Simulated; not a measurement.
## Single-point calculation, with input and output: AlN

- system: AlN (2 atoms in the cell)
- method: DFT, PBE, plane waves, PAW, no spin polarisation

The structure derives from a Materials Project entry. Figures and captions count atoms from 1; the log counts them from 0 in places.

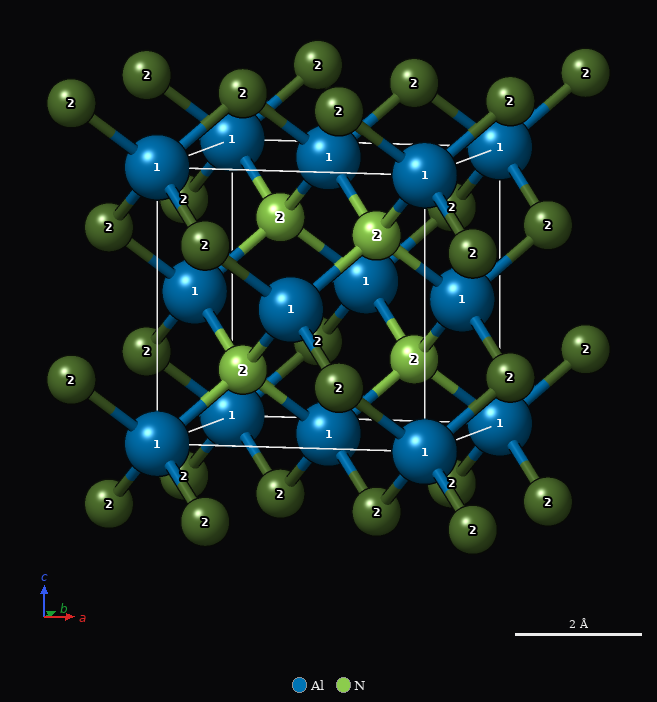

**Figure 1.** The input geometry (ball-and-stick view of the cell 4 times as large as that of the calculation, set on its symmetry axes, seen slightly off an axis; neighbours outside the cell are drawn fainter; atoms are numbered from 1 in the order of the input).

Input:
```yaml
crystal:
  lattice:
    - [0.0, 2.2134046863, 2.2134046863]
    - [2.2134046863, 0.0, 2.2134046863]
    - [2.2134046863, 2.2134046863, 0.0]
  atoms:
    - { symbol: Al, position: [0.0, 0.0, 0.0] }
    - { symbol: "N", position: [0.75, 0.75, 0.75] }
basis:
  ecutwfc: 420
kpoints:
  mp_grid: { grid: [10, 10, 10] }
hamiltonian:
  xc: pbe
scf:
  occupations: { method: fixed }
  initial_density: { chi_scale: 0.1 }
output:
  forces: true
  eigenvalues: true
  stress: true
```

Run on 1 thread of Arm Neoverse V2, 24 GiB of memory available, shared host.

Command:
```bash
dft run input.yaml --threads 1 --pin off --max-ram 3072MiB --backend cpu --events-out ev --progress --plain --runs-dir out
```

Log:
```
Engine: dft, aarch64-unknown-linux-gnu
Pseudopotentials: kind: paw
Pseudopotential: Al, paw, valence charge 3, recommended cutoff 420 eV (normal), Al.paw
Pseudopotential: N, paw, valence charge 5, recommended cutoff 420 eV (normal), N.paw
Functional definition: PBE
  parameter kappa = 0.804
  parameter beta = 0.06672455060314922
  exchange = pbe_x(kappa = kappa, mu = beta*pi^2/3)
  correlation = pbe_c(beta = beta)
Crystal: 2 atoms, lattice volume = 21.688 Å³
Basis set: ecut = 420 eV, 411 PW (Γ), exchange–correlation on 48×48×48 points (8 copies of the dense FFT grid, shifted against one another)
Bands: 8, of which v1, the nominal top of the filled ones, is band 4 counted from 1 (3 counted from 0)
Symmetry: 24 space group operations
Space group: F-43m (ITA 216), of the structure as read, at distance tolerance 2.8e-5 Å
k-points: 47 of 1000 (time reversal used)
Non-local potential: Al, projectors of the file, l = 0: 2, l = 1: 2, l = 2: 1
Non-local potential: N, projectors of the file, l = 0: 2, l = 1: 2, l = 2: 1
PAW form: soft (Blöchl's): semilocal exchange-correlation on the pseudo side does not see the compensation charge
PAW one-centre angular grid: Al, 110 points (default); XC on 64 Gauss nodes
PAW one-centre angular grid: N, 110 points (default); XC on 64 Gauss nodes
Initial density: superposition of atomic densities (chi_scale 0.1, normalization cell, long waves kept (reshape's long-wave potential 0.00 eV rms))
Initial wavefunctions: pseudopotential atomic-orbital guess
Functional: x = pbe(κ = 0.804, μ = 0.2195149727645171), c = pbe(β = 0.06672455060314922)
SCF iter   1: F=—  HF=-925.565056 eV  |F-HF|=—  |Δ(HF+E_count)|=         —  Δρ=1.33e-1  dr2=4.78e0  ethr=3.10e-3  ⟨swp⟩=4.0  Hψ=2412  notcnv=0  defer=18
preconditioner: auto → none  [insulator: Δε(μ)=5.070 eV  Ē_g=16.140 eV  n_scr=0 (ndim 8)  ℏωp=22.6 eV  f_vac=0.000  ε∞_Penn≈3.0]
SCF iter   2: F=—  HF=-924.436648 eV  |F-HF|=—  |Δ(HF+E_count)|=    1.13e0  Δρ=7.85e-2  dr2=8.29e-1  ethr=3.10e-3  ⟨swp⟩=2.8  Hψ=1183  notcnv=0  defer=57
SCF iter   3: F=—  HF=-924.212438 eV  |F-HF|=—  |Δ(HF+E_count)|=   2.24e-1  Δρ=2.29e-2  dr2=5.90e-2  ethr=3.10e-3  ⟨swp⟩=2.3  Hψ=827  notcnv=0  defer=76
SCF iter   4: F=—  HF=-924.207786 eV  |F-HF|=—  |Δ(HF+E_count)|=   4.65e-3  Δρ=1.45e-3  dr2=2.04e-4  ethr=7.37e-4  ⟨swp⟩=2.0  Hψ=544  notcnv=0  defer=92
SCF iter   5: F=—  HF=-924.207716 eV  |F-HF|=—  |Δ(HF+E_count)|=   7.01e-5  Δρ=4.15e-4  dr2=9.45e-6  ethr=2.54e-6  ⟨swp⟩=2.6  Hψ=613  notcnv=0  defer=92
SCF iter   6: F=—  HF=-924.207777 eV  |F-HF|=—  |Δ(HF+E_count)|=   6.10e-5  Δρ=2.73e-5  dr2=9.27e-8  ethr=1.25e-9  ⟨swp⟩=5.3  Hψ=2372  notcnv=0
SCF iter   7: F=-924.207777 eV  HF=-924.207777 eV  |F-HF|=3.23e-9  |Δ(HF+E_count)|=   7.95e-8  Δρ=4.39e-6  dr2=2.31e-9  ethr=1.16e-9  ⟨swp⟩=2.4  Hψ=1556  notcnv=0
SCF 1 converged in 7 iterations: F = -924.207777 eV  dr2 = 2.31e-9
  greatest PAW one-centre occupation: 0.786 electrons in one spin orbital (limit 2), on the N atom at site 1 (counted from 0), in its partial waves of l = 0
SCF converged after 7 iterations
Free energy (F): -924.207777 eV
Harris-Foulkes:  -924.207777 eV  (|F-HF|=3.23e-9)
Internal energy: -924.207777 eV  (E = F + TS)
E sigma→0 (E₀):  -924.207777 eV
Fermi energy:    6.558398 eV
--- Per-component energies (eV) ---
  E_band       = 12.658579
  E_kinetic    = 157.754003
  E_local      = -226.467920  (includes V_loc(G=0)·N_el)
  E_nonlocal   = 55.161941
  E_hartree    = 78.271649
  E_xc         = -101.339316
  E_vxc        = -107.315172  (∫ρ·V_xc dr)
  E_paw        = -594.925865  (= ΣΔE_a)
  E_vpaw       = -23.017860  (= ΣTr[D̂ρ^β])
  E_aug_tail   = 0.000097  (compensation charges beyond the density's cutoff)
  E_ewald      = -292.662367
  E_smearing   = -0.000000  (= −TS)
  E_closure    = 0.000000  (closes the sum)
  Σ components = -924.207777   (vs F -924.207777, Δ=0.00e0)
--- Forces (eV/Å), atoms counted from 1 ---
  atom   1  Al    -0.00000000     0.00000000     0.00000000
  atom   2  N      0.00000000    -0.00000000     0.00000000
  max |Σ_I F_I| component: 2.04e-16 eV/Å
--- Stress (GPa, compression-positive) ---
       -2.998248      -0.000000      -0.000000
       -0.000000      -2.998248       0.000000
       -0.000000       0.000000      -2.998248
  P = ⅓ Tr σ = -2.9982 GPa (-29.982 kbar)
--- Band table (eV; the first three rows and the last of 47) ---
  k-point 0: bands = ["-8.1822", "6.5584", "6.5584", "6.5584", "10.3953", "18.7472", "18.7472", "18.7472"]
  k-point 1: bands = ["-8.0430", "5.7468", "6.5073", "6.5073", "11.0687", "18.3587", "18.8746", "18.8746"]
  k-point 2: bands = ["-7.6475", "4.1782", "6.3803", "6.3803", "12.1966", "17.5671", "18.8279", "18.8279"]
  k-point 46: bands = ["-5.6118", "2.5738", "3.5633", "4.0276", "12.1904", "17.1215", "18.5425", "18.7026"]
```

Results in brief:

| quantity | value |
| --- | --- |
| outcome | converged |
| space group (tolerance 0.01 Å) | F-43m (216) |
| electrons treated | 8 |
| free energy | −924.2078 eV |
| Fermi energy | 6.558 eV |
| gap on the k-point mesh | 3.30 eV |
| pressure | −3.00 GPa |
| largest force (length of the vector) | under 0.001 eV/Å |
| wall time | 1.1 s |
| peak memory | 0.24 GiB |

Settings chosen away from the usual ones: scf.initial_density.chi_scale set to 0.1.
